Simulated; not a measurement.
# MgAl₂S₄ bilayer: X-ray emission and the states behind it

MgAl₂S₄ bilayer, a = 3.643 Å in the plane. A PBEsol calculation by the program (a plane-wave cutoff of 420 eV and 12 × 12 × 1 k-points). Each emission line was made from the density of states around the emitting atom, broadened by 0.2 eV (Gaussian, full width), by the core hole's lifetime and by 0.03 eV more for each eV of depth, for the lifetime of the hole that is left in the band, without transition matrix elements; energies count from the valence-band top, not from the core level.

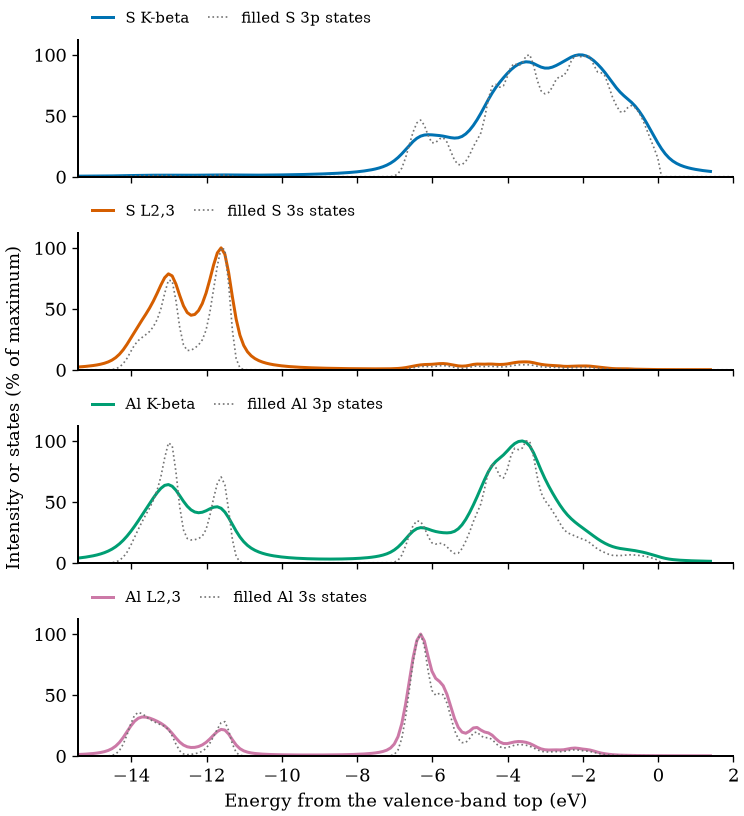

Maxima of at least 15 % of a line's height: S K-beta at −6.1 eV (34 %), −3.5 eV (94 %) and −2.1 eV (100 %); S L2,3 at −13.0 eV (79 %) and −11.6 eV (100 %); Al K-beta at −13.0 eV (64 %), −11.7 eV (46 %), −6.3 eV (29 %) and −3.6 eV (100 %); Al L2,3 at −13.7 eV (32 %), −11.6 eV (22 %), −6.3 eV (100 %) and −4.8 eV (24 %). Each line shows only some of the states around its own atom: S K-beta the p states of S; S L2,3 the s and d states of S (this run's projection holds S 3s alone); Al K-beta the p states of Al; Al L2,3 the s and d states of Al (this run's projection holds Al 3s alone).

The run (SCF, states at listed k-points, fields at the nuclei and DOS, PBEsol, MgAl2S4, 14 atoms, k-mesh 12×12×1, cutoff 420 eV) took 20 s on 4 threads of Intel Xeon Platinum 8375C at 2.90GHz (Ice Lake), shared host.
